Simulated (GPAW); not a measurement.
# CsI: which peaks come from the k-mesh?

CsI (space group Pm3̄m, No. 221), with a = 4.567 Å. Two runs with PBE in GPAW differ in the mesh of k-points. The plot shows ε₂, with Lorentzian lines of 0.30 eV full width. The finer run also keeps more bands (81 against 53), which lie too high to show in the plot.

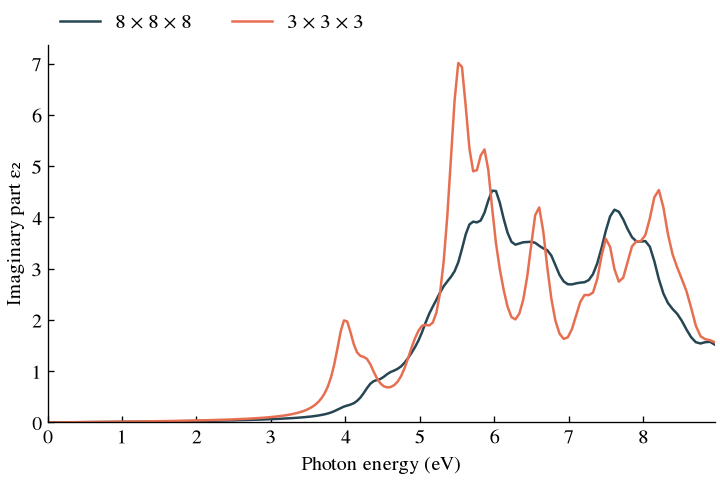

The two curves differ by up to 55 % of the tallest peak. The coarse mesh has peaks at 4.0, 5.5 and 8.2 eV where the fine one gives less than two thirds of the height. With few points each transition shows as a line of its own, so such peaks belong largely to the sampling, not to the crystal.

Values given without a source come from calculations.

Measured cost of this study's runs, whether or not they are used above (GPAW, PBE, CsI, 2 atoms, cutoff 500 eV), all on 1 thread of Arm Neoverse V2, shared host:

| run | k-mesh | local-field cutoff | wall time |
| --- | --- | --- | --- |
| SCF | 5×5×5 | – | 3.6 s |
| states at fixed density | 8×8×8 | – | 3.4 min |
| dielectric function | 8×8×8 | 60 eV | 14 s |
| states at fixed density | 3×3×3 | – | 11 s |
| dielectric function | 3×3×3 | 60 eV | 3.6 s |

Each time is that of one step. Some steps read the files of earlier runs, which need not all be listed here.
